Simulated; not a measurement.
# C3H12BNSi: one molecule under many settings, part 2 of 2

Gaussian basis; the settings change from run to run. The steps go on from the part before.

### 7 wB97X/x2c-TZVPPall

Set apart from the defaults: the search for lower states set to off.

Input file in.yaml:

```yaml
crystal:
  periodic: [false, false, false]
  atoms:
    - {symbol: B, position_ang: [2.089523, -0.574155, 1.387031]}
    - {symbol: N, position_ang: [0.898987, 0.134841, 1.228174]}
    - {symbol: Si, position_ang: [-0.253562, 0.107232, -0.101778]}
    - {symbol: C, position_ang: [0.344028, -1.085397, -1.401043]}
    - {symbol: C, position_ang: [-0.387987, 1.837314, -0.798639]}
    - {symbol: C, position_ang: [-1.915760, -0.421843, 0.571992]}
    - {symbol: H, position_ang: [2.747000, -0.417001, 2.378235]}
    - {symbol: H, position_ang: [2.446695, -1.334675, 0.532565]}
    - {symbol: H, position_ang: [0.659658, 0.758678, 1.988205]}
    - {symbol: H, position_ang: [0.435509, -2.099132, -1.005495]}
    - {symbol: H, position_ang: [1.317225, -0.791875, -1.800130]}
    - {symbol: H, position_ang: [-0.368426, -1.109104, -2.230589]}
    - {symbol: H, position_ang: [0.572430, 2.174072, -1.196726]}
    - {symbol: H, position_ang: [-1.122842, 1.878203, -1.607359]}
    - {symbol: H, position_ang: [-0.701740, 2.551661, -0.032164]}
    - {symbol: H, position_ang: [-2.256048, 0.250605, 1.364587]}
    - {symbol: H, position_ang: [-1.865455, -1.431059, 0.988228]}
    - {symbol: H, position_ang: [-2.676736, -0.416962, -0.213293]}
basis:
  gaussian: {orbitals: x2c-TZVPPall}
hamiltonian: {xc: {name: wB97X}}
scf: {lower_state_search: off}
output: {forces: true}
```

Command:

```console
$ dft run in.yaml --threads 4 --pin off --events-out ev --progress --plain --max-ram 11315MiB
```

What it wrote:

```text
Functional definition: wB97X
  name "wB97X"
  cite "Chai & Head-Gordon, J. Chem. Phys. 128, 084106 (2008) doi:10.1063/1.2834918"
  cite "Becke, J. Chem. Phys. 107, 8554 (1997) doi:10.1063/1.475007"
  parameter omega = 0.3/bohr
  parameter cx = 0.157706
  parameter cx1 = 0.726479
  parameter cx2 = 1.04760
  parameter cx3 = -5.70635
  parameter cx4 = 13.2794
  parameter css1 = -4.33879
  parameter css2 = 18.2308
  parameter css3 = -31.7430
  parameter css4 = 17.2901
  parameter cos1 = 2.37031
  parameter cos2 = -11.3995
  parameter cos3 = 6.58405
  parameter cos4 = -3.78132
  # The coefficients of nought are those of the uniform gas.
  exchange = spin_sum(e_x_unif_sr(omega)*poly(b97_u_x, 1 - cx, cx1, cx2, cx3, cx4)) + cx*exact_x_sr(omega)
      + exact_x_lr(omega)
  correlation = spin_sum(e_c_pw_same_spin*poly(b97_u_same, 1, css1, css2, css3, css4))
      + integral(e_c_pw_opposite_spin*poly(b97_u_opposite, 1, cos1, cos2, cos3, cos4))
these checks for a lower state are left out or cut short: stability, starts, cluster_reference, orbital_swaps, neighbouring_geometries, increment
1875 factors; their error is unknown
497 factors; integrals over basis functions are off by at most 1.2e-5 eV
mean field evaluation 1: about -13364.0081 eV, gradient 6.8e1 eV
mean field evaluation 2: about -13367.4992 eV, gradient 5.4e1 eV
mean field evaluation 4: about -13373.3323 eV, gradient 2.4e0 eV
mean field evaluation 8: about -13373.3453 eV, gradient 1.0e-1 eV
mean field evaluation 16: about -13373.3313 eV, gradient 2.0e-4 eV
mean field -13373.33131204 eV, -491.4608609478 hartree, gradient 2.0e-6 eV, S^2 0.000000; 0 other end points of the search recorded, 0 dependent functions left out
the calculation of the forces begins
reference -13373.33126611 eV, -491.4608592601 hartree; 28, 28 occupied and 337, 337 virtual orbitals, 1875 factors
Total energy: -13373.33126611 eV, -491.4608592601 hartree
Relativity: scalar
Atom 0 at     2.089523    -0.574155     1.387031 Å, force     0.115251    -0.052293     0.042089 eV/Å
Atom 1 at     0.898987     0.134841     1.228174 Å, force    -0.120394     0.118021     0.058998 eV/Å
Atom 2 at    -0.253562     0.107232    -0.101778 Å, force    -0.015768     0.014305     0.005193 eV/Å
Atom 3 at     0.344028    -1.085397    -1.401043 Å, force    -0.002671    -0.015865    -0.030626 eV/Å
Atom 4 at    -0.387987     1.837314    -0.798639 Å, force    -0.010690     0.022550    -0.015588 eV/Å
Atom 5 at    -1.915760    -0.421843     0.571992 Å, force    -0.029568    -0.005300     0.000429 eV/Å
Atom 6 at     2.747000    -0.417001     2.378235 Å, force    -0.008315    -0.007653    -0.021974 eV/Å
Atom 7 at     2.446695    -1.334675     0.532565 Å, force     0.001250     0.002676     0.006226 eV/Å
Atom 8 at     0.659658     0.758678     1.988205 Å, force     0.035195    -0.065522    -0.067635 eV/Å
Atom 9 at     0.435509    -2.099132    -1.005495 Å, force    -0.000567     0.044525    -0.023926 eV/Å
Atom 10 at     1.317225    -0.791875    -1.800130 Å, force    -0.044385    -0.020075     0.015861 eV/Å
Atom 11 at    -0.368426    -1.109104    -2.230589 Å, force     0.042781    -0.007499     0.034907 eV/Å
Atom 12 at     0.572430     2.174072    -1.196726 Å, force    -0.052983    -0.010655     0.017511 eV/Å
Atom 13 at    -1.122842     1.878203    -1.607359 Å, force     0.038471     0.008015     0.037115 eV/Å
Atom 14 at    -0.701740     2.551661    -0.032164 Å, force     0.018006    -0.034170    -0.043358 eV/Å
Atom 15 at    -2.256048     0.250605     1.364587 Å, force     0.014402    -0.038519    -0.040532 eV/Å
Atom 16 at    -1.865455    -1.431059     0.988228 Å, force    -0.010791     0.052195    -0.020223 eV/Å
Atom 17 at    -2.676736    -0.416962    -0.213293 Å, force     0.030779    -0.004737     0.045534 eV/Å
Dipole moment:    -0.326000     0.176886    -0.072112 e Å
Checks for a lower state left out: stability, starts, cluster_reference, orbital_swaps, neighbouring_geometries, increment
```

It took 12 s on 4 threads of Arm Neoverse V2, shared host; peak memory 1.8 GiB.

Largest force 0.179 eV/Å, dipole 1.81 D.

### 8 wB97X/def2-mTZVP

This run has charge +1, multiplicity 2, density fitting with cc-pVTZ-jkfit, the search for lower states set to full.

Changes to in.yaml since step 7:

```diff
@@ -22,5 +22,7 @@
 basis:
-  gaussian: {orbitals: x2c-TZVPPall}
+  gaussian: {orbitals: def2-mTZVP, fitting: {mean_field: cc-pVTZ-jkfit}}
+total_charge: 1
+magnetization: {spin_polarized: true, initial_magnetization: 1}
 hamiltonian: {xc: {name: wB97X}}
-scf: {lower_state_search: off}
+scf: {lower_state_search: full}
 output: {forces: true}
```

The command is unchanged.

What it wrote:

```text
Functional definition: wB97X
  name "wB97X"
  cite "Chai & Head-Gordon, J. Chem. Phys. 128, 084106 (2008) doi:10.1063/1.2834918"
  cite "Becke, J. Chem. Phys. 107, 8554 (1997) doi:10.1063/1.475007"
  parameter omega = 0.3/bohr
  parameter cx = 0.157706
  parameter cx1 = 0.726479
  parameter cx2 = 1.04760
  parameter cx3 = -5.70635
  parameter cx4 = 13.2794
  parameter css1 = -4.33879
  parameter css2 = 18.2308
  parameter css3 = -31.7430
  parameter css4 = 17.2901
  parameter cos1 = 2.37031
  parameter cos2 = -11.3995
  parameter cos3 = 6.58405
  parameter cos4 = -3.78132
  # The coefficients of nought are those of the uniform gas.
  exchange = spin_sum(e_x_unif_sr(omega)*poly(b97_u_x, 1 - cx, cx1, cx2, cx3, cx4)) + cx*exact_x_sr(omega)
      + exact_x_lr(omega)
  correlation = spin_sum(e_c_pw_same_spin*poly(b97_u_same, 1, css1, css2, css3, css4))
      + integral(e_c_pw_opposite_spin*poly(b97_u_opposite, 1, cos1, cos2, cos3, cos4))
876 factors; integrals over basis functions are off by at most 2.2e-1 eV
876 factors; integrals over basis functions are off by at most 5.1e-7 eV
mean field evaluation 1: about -13326.4794 eV, gradient 6.1e1 eV
mean field evaluation 2: about -13326.4814 eV, gradient 6.1e1 eV
mean field evaluation 4: about -13340.8609 eV, gradient 1.4e1 eV
mean field evaluation 8: about -13342.2763 eV, gradient 5.7e-1 eV
mean field evaluation 16: about -13342.2980 eV, gradient 9.0e-2 eV
mean field evaluation 32: about -13343.2584 eV, gradient 1.2e0 eV
mean field evaluation 64: about -13342.6466 eV, gradient 3.6e-1 eV
mean field evaluation 96: about -13341.8095 eV, gradient 4.0e0 eV
mean field evaluation 128: about -13343.4382 eV, gradient 1.7e0 eV
mean field -13343.47601013 eV, -490.3636988393 hartree, gradient 2.4e-5 eV, S^2 0.760510; 11 other end points of the search recorded, 0 dependent functions left out
the calculation of the forces begins
reference -13343.47596550 eV, -490.3636971991 hartree; 28, 27 occupied and 125, 126 virtual orbitals, 876 factors
Total energy: -13343.47596550 eV, -490.3636971991 hartree
Atom 0 at     2.089523    -0.574155     1.387031 Å, force     3.233330    -1.913040     0.452080 eV/Å
Atom 1 at     0.898987     0.134841     1.228174 Å, force    -2.864319     1.692880    -0.404251 eV/Å
Atom 2 at    -0.253562     0.107232    -0.101778 Å, force     0.776137    -1.432431    -1.499600 eV/Å
Atom 3 at     0.344028    -1.085397    -1.401043 Å, force    -0.022517     0.204187     0.311325 eV/Å
Atom 4 at    -0.387987     1.837314    -0.798639 Å, force    -0.105626     1.554177     0.175227 eV/Å
Atom 5 at    -1.915760    -0.421843     0.571992 Å, force    -1.127457     0.044243     1.089971 eV/Å
Atom 6 at     2.747000    -0.417001     2.378235 Å, force    -0.276157     0.032640    -0.253661 eV/Å
Atom 7 at     2.446695    -1.334675     0.532565 Å, force    -0.202928     0.231202     0.154601 eV/Å
Atom 8 at     0.659658     0.758678     1.988205 Å, force    -0.078087     0.261495     0.344064 eV/Å
Atom 9 at     0.435509    -2.099132    -1.005495 Å, force    -0.003899    -0.011017    -0.095450 eV/Å
Atom 10 at     1.317225    -0.791875    -1.800130 Å, force    -0.037095    -0.059472    -0.064800 eV/Å
Atom 11 at    -0.368426    -1.109104    -2.230589 Å, force     0.066535    -0.027945     0.027772 eV/Å
Atom 12 at     0.572430     2.174072    -1.196726 Å, force     0.052657    -0.264178     0.088968 eV/Å
Atom 13 at    -1.122842     1.878203    -1.607359 Å, force    -0.037510    -0.412861     0.109316 eV/Å
Atom 14 at    -0.701740     2.551661    -0.032164 Å, force     0.004713    -0.056623    -0.047526 eV/Å
Atom 15 at    -2.256048     0.250605     1.364587 Å, force     0.022612    -0.029054    -0.064008 eV/Å
Atom 16 at    -1.865455    -1.431059     0.988228 Å, force     0.262591     0.045545    -0.099026 eV/Å
Atom 17 at    -2.676736    -0.416962    -0.213293 Å, force     0.337021     0.140253    -0.225003 eV/Å
Dipole moment:    -0.172852     0.297807     0.298215 e Å
```

Run time: 30 s. Hardware: 4 threads of Arm Neoverse V2, shared host; peak memory 1.3 GiB.

Largest force 3.784 eV/Å, ⟨S²⟩ 0.761.

### 9 HSE06/def2-mTZVPP

Options: a grid of angular degree 23, D3(BJ) dispersion, relativity set to none.

Changes to in.yaml since step 8:

```diff
@@ -22,7 +22,4 @@
 basis:
-  gaussian: {orbitals: def2-mTZVP, fitting: {mean_field: cc-pVTZ-jkfit}}
-total_charge: 1
-magnetization: {spin_polarized: true, initial_magnetization: 1}
-hamiltonian: {xc: {name: wB97X}}
-scf: {lower_state_search: full}
+  gaussian: {orbitals: def2-mTZVPP, final_grid: {core_spheres: 8, valence_spheres: 7, degree: 23}}
+hamiltonian: {xc: {name: HSE06}, dispersion: d3bj, pseudopotentials: {relativity: none}}
 output: {forces: true}
```

Launched as before.

What it wrote:

```text
Functional definition: HSE06
  name "HSE06"
  cite "Heyd, Scuseria & Ernzerhof, J. Chem. Phys. 118, 8207 (2003) doi:10.1063/1.1564060"
  cite "Krukau, Vydrov, Izmaylov & Scuseria, J. Chem. Phys. 125, 224106 (2006) doi:10.1063/1.2404663"
  cite "Heyd & Scuseria, J. Chem. Phys. 120, 7274 (2004) doi:10.1063/1.1668634"
  cite "Ernzerhof & Perdew, J. Chem. Phys. 109, 3313 (1998) doi:10.1063/1.476928"
  cite "Perdew, Burke & Ernzerhof, Phys. Rev. Lett. 77, 3865 (1996) doi:10.1103/PhysRevLett.77.3865"
  parent pbe
  parameter a = 0.25
  parameter omega = 0.11/bohr
  # The whole range is PBE's own exchange, as in plane waves. The composition of these papers is wPBEh.
  exchange = pbe_x - a*pbe_x_sr(omega) + a*exact_x_sr(omega)
  correlation = pbe_c
1746 factors; integrals over basis functions are off by at most 1.1e-3 eV
154 factors; integrals over basis functions are off by at most 2.8e-7 eV
mean field evaluation 1: about -13327.4303 eV, gradient 8.9e1 eV
mean field evaluation 2: about -13313.6493 eV, gradient 1.1e2 eV
mean field evaluation 4: about -13344.3972 eV, gradient 5.6e0 eV
mean field evaluation 8: about -13344.6428 eV, gradient 3.1e-1 eV
mean field evaluation 16: about -13344.6430 eV, gradient 5.3e-5 eV
mean field -13344.64303224 eV, -490.4065861109 hartree, gradient 9.4e-6 eV, S^2 0.000000; 0 other end points of the search recorded, 0 dependent functions left out
the calculation of the forces begins
reference -13344.64308339 eV, -490.4065879907 hartree; 28, 28 occupied and 159, 159 virtual orbitals, 1746 factors
Total energy: -13344.93818250 eV, -490.4174326828 hartree
Atom 0 at     2.089523    -0.574155     1.387031 Å, force     0.050178    -0.033566     0.000418 eV/Å
Atom 1 at     0.898987     0.134841     1.228174 Å, force     0.074745    -0.002983     0.077363 eV/Å
Atom 2 at    -0.253562     0.107232    -0.101778 Å, force    -0.033186    -0.001528    -0.040168 eV/Å
Atom 3 at     0.344028    -1.085397    -1.401043 Å, force     0.011125    -0.037732    -0.051148 eV/Å
Atom 4 at    -0.387987     1.837314    -0.798639 Å, force    -0.004176     0.053604    -0.015322 eV/Å
Atom 5 at    -1.915760    -0.421843     0.571992 Å, force    -0.049273    -0.012712     0.023847 eV/Å
Atom 6 at     2.747000    -0.417001     2.378235 Å, force    -0.013852     0.001505    -0.013081 eV/Å
Atom 7 at     2.446695    -1.334675     0.532565 Å, force    -0.010579     0.016393     0.015579 eV/Å
Atom 8 at     0.659658     0.758678     1.988205 Å, force    -0.005528     0.020697     0.028753 eV/Å
Atom 9 at     0.435509    -2.099132    -1.005495 Å, force     0.004949    -0.029320     0.008210 eV/Å
Atom 10 at     1.317225    -0.791875    -1.800130 Å, force     0.027361     0.004326    -0.011807 eV/Å
Atom 11 at    -0.368426    -1.109104    -2.230589 Å, force    -0.007546    -0.008689    -0.022963 eV/Å
Atom 12 at     0.572430     2.174072    -1.196726 Å, force     0.023217     0.015138    -0.010721 eV/Å
Atom 13 at    -1.122842     1.878203    -1.607359 Å, force    -0.016032     0.009624    -0.020891 eV/Å
Atom 14 at    -0.701740     2.551661    -0.032164 Å, force    -0.008063     0.021740     0.011918 eV/Å
Atom 15 at    -2.256048     0.250605     1.364587 Å, force    -0.015103     0.011926     0.018288 eV/Å
Atom 16 at    -1.865455    -1.431059     0.988228 Å, force    -0.004600    -0.025564     0.014191 eV/Å
Atom 17 at    -2.676736    -0.416962    -0.213293 Å, force    -0.023638    -0.002859    -0.012467 eV/Å
Dipole moment:    -0.347499     0.184527    -0.083470 e Å
```

Run time: 2.6 s. Hardware: 4 threads of Arm Neoverse V2, shared host; peak memory 0.55 GiB.

Largest force 0.108 eV/Å, dipole 1.93 D.

### 10 HF/def2-TZVPP

Changes to in.yaml since step 9:

```diff
@@ -22,4 +22,4 @@
 basis:
-  gaussian: {orbitals: def2-mTZVPP, final_grid: {core_spheres: 8, valence_spheres: 7, degree: 23}}
-hamiltonian: {xc: {name: HSE06}, dispersion: d3bj, pseudopotentials: {relativity: none}}
+  gaussian: {orbitals: def2-TZVPP}
+hamiltonian: {xc: {name: HF}}
 output: {forces: true}
```

The command is unchanged.

What it wrote:

```text
Functional definition: HF
  name "HF"
  cite "Fock, Z. Phys. 61, 126 (1930) doi:10.1007/BF01340294"
  parent pbe
  exchange = exact_x
  correlation = 0
2147 factors; their error is unknown
mean field evaluation 1: about -13296.1328 eV, gradient 4.9e1 eV
mean field evaluation 2: about -13300.9536 eV, gradient 2.2e1 eV
mean field evaluation 4: about -13302.0702 eV, gradient 1.5e0 eV
mean field evaluation 8: about -13302.0771 eV, gradient 5.5e-2 eV
mean field -13302.23198559 eV, -488.8480088936 hartree, gradient 2.2e-5 eV, S^2 0.000000; 0 other end points of the search recorded, 0 dependent functions left out
the calculation of the forces begins
reference -13302.23198559 eV, -488.8480088936 hartree; 28, 28 occupied and 337, 337 virtual orbitals, 2147 factors
Total energy: -13302.23198559 eV, -488.8480088936 hartree
Atom 0 at     2.089523    -0.574155     1.387031 Å, force     0.091916    -0.021906     0.066055 eV/Å
Atom 1 at     0.898987     0.134841     1.228174 Å, force    -0.333983     0.401068     0.286713 eV/Å
Atom 2 at    -0.253562     0.107232    -0.101778 Å, force     0.278409     0.052766     0.396281 eV/Å
Atom 3 at     0.344028    -1.085397    -1.401043 Å, force     0.105762    -0.271431    -0.330525 eV/Å
Atom 4 at    -0.387987     1.837314    -0.798639 Å, force    -0.055017     0.357601    -0.184436 eV/Å
Atom 5 at    -1.915760    -0.421843     0.571992 Å, force    -0.375780    -0.116688     0.102611 eV/Å
Atom 6 at     2.747000    -0.417001     2.378235 Å, force    -0.033687    -0.056294    -0.130320 eV/Å
Atom 7 at     2.446695    -1.334675     0.532565 Å, force     0.018365     0.093881     0.175479 eV/Å
Atom 8 at     0.659658     0.758678     1.988205 Å, force     0.194638    -0.445276    -0.514935 eV/Å
Atom 9 at     0.435509    -2.099132    -1.005495 Å, force    -0.028459     0.259316    -0.137633 eV/Å
Atom 10 at     1.317225    -0.791875    -1.800130 Å, force    -0.268040    -0.095817     0.078868 eV/Å
Atom 11 at    -0.368426    -1.109104    -2.230589 Å, force     0.196722    -0.019712     0.185516 eV/Å
Atom 12 at     0.572430     2.174072    -1.196726 Å, force    -0.256699    -0.062312     0.094441 eV/Å
Atom 13 at    -1.122842     1.878203    -1.607359 Å, force     0.188022     0.027449     0.190317 eV/Å
Atom 14 at    -0.701740     2.551661    -0.032164 Å, force     0.084187    -0.165637    -0.202252 eV/Å
Atom 15 at    -2.256048     0.250605     1.364587 Å, force     0.073188    -0.180356    -0.193340 eV/Å
Atom 16 at    -1.865455    -1.431059     0.988228 Å, force    -0.039533     0.259333    -0.099858 eV/Å
Atom 17 at    -2.676736    -0.416962    -0.213293 Å, force     0.159989    -0.015984     0.217016 eV/Å
Dipole moment:    -0.275926     0.156794    -0.049411 e Å
```

It took 6.5 s on 4 threads of Arm Neoverse V2, shared host; peak memory 1.7 GiB.

Largest force 0.708 eV/Å, dipole 1.54 D.

### 11 All runs side by side

| level | charge | multiplicity | geometry | functions | energy (eV) | time |
| --- | --- | --- | --- | --- | --- | --- |
| B97M-V/6-31G | 0 | 1 | scaled | 82 | -13347.968 | 3.8 s |
| B2PLYP/aug-cc-pVDZ | 1 | 2 | relaxed | 250 | -13334.178 | 35 s |
| wB97/6-31++G** | 0 | 1 | shaken | 190 | -13351.641 | 7 s |
| r2SCANh/aug-cc-pVDZ | 0 | 1 | relaxed | 250 | -13349.392 | 7 s |
| r2SCANh/def2-SVPD | 0 | 1 | shaken | 220 | -13342.228 | 6.5 s |
| wB97X/x2c-TZVPPall | 0 | 1 | relaxed | 365 | -13373.331 | 12 s |
| wB97X/def2-mTZVP | 1 | 2 | relaxed | 153 | -13343.476 | 30 s |
| HSE06/def2-mTZVPP | 0 | 1 | relaxed | 187 | -13344.938 | 2.6 s |
| HF/def2-TZVPP | 0 | 1 | relaxed | 365 | -13302.232 | 6.5 s |

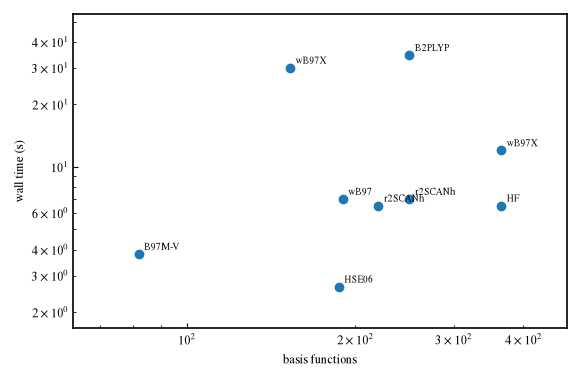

Wall time against the number of basis functions (shared host).

### 12 Summary of results

What follows sums up all 2 parts.

```
                                         quantity                     value
                                             runs                         9
                                         quickest  HSE06/def2-mTZVPP, 2.6 s
                                          slowest  B2PLYP/aug-cc-pVDZ, 35 s
spread of total energies, same state and geometry                   71.1 eV
                  dipole, same state and geometry            1.54 to 1.93 D
```

In words: Run time spans a factor of 13, from HSE06/def2-mTZVPP to B2PLYP/aug-cc-pVDZ. The jobs differ in tasks and options as well as level. The totals spread over 71 eV; they can't be compared across methods or bases. Some of these runs are scalar-relativistic and others not, which shifts the totals of all-electron atoms past neon by several eV an atom and more; core potentials, where a basis has them, take the core out of the total altogether. At the PBE0-D4/def2-TZVP geometry and in the same state, the sound runs without point charges leave forces up to 0.71 eV/Å (HF/def2-TZVPP), against 6.1 eV/Å where the atoms were moved. At that geometry and state the dipole changes by 25 % between the lowest and highest value.
